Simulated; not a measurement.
# Paramagnetic NMR shifts of LiVP₂O₇ against temperature

LiVP₂O₇ (space group P1, No. 1). Its V ions each carry a spin of 1, and some of their spin density reaches the other nuclei. That density was computed with PBEsol (U = 3.25 eV on V), relaxed atoms and all moments parallel, and scaled down to the polarisation that a field gives above the ordering temperature, as S(S + 1)/(T − θ), with θ set to zero, which leaves the size of the shifts rough.

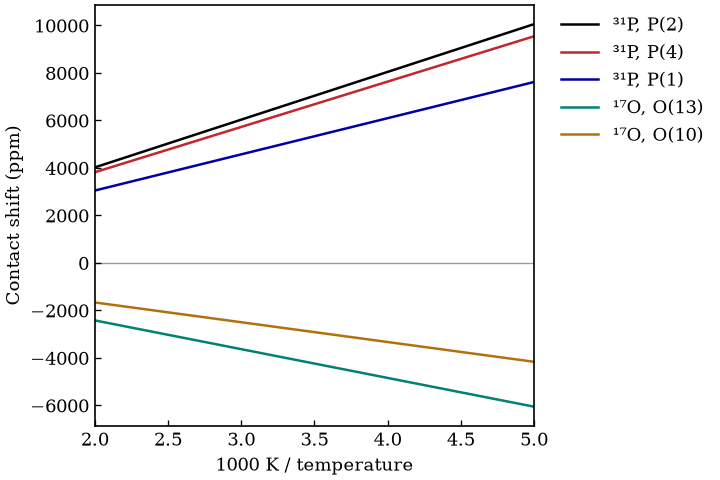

Of the nuclei drawn, P(2) shifts most, from 9140 ppm at 220 K to 4190 ppm at 480 K. Nearest V atoms: three at 3.21 Å from P(2); three at 3.26 Å from P(4); two at 3.25 Å from P(1). Against 1/T the curves are straight lines through the origin, as θ = 0 makes them obey Curie's law; couplings between the moments would shift them. Li is not drawn. Where the shift is negative, as on O(13) and O(10), the spin density at the nucleus points against the moments. A line that moves so with temperature is how one tells a paramagnetic shift from an ordinary chemical shift, which hardly moves. Orbital shifts and those from an anisotropic g aren't included. The moment is taken as spin alone, though V in this state can carry an orbital part. The structure is taken as given: this run doesn't tell whether it is the form that the compound takes at room conditions.

Cost of the run (SCF and fields at the nuclei, PBEsol+U, spin-polarised, LiVP2O7, 22 atoms, k-mesh 5×4×3, cutoff 420 eV): 3.3 min of wall time on 4 threads of Arm Neoverse V1, shared host.
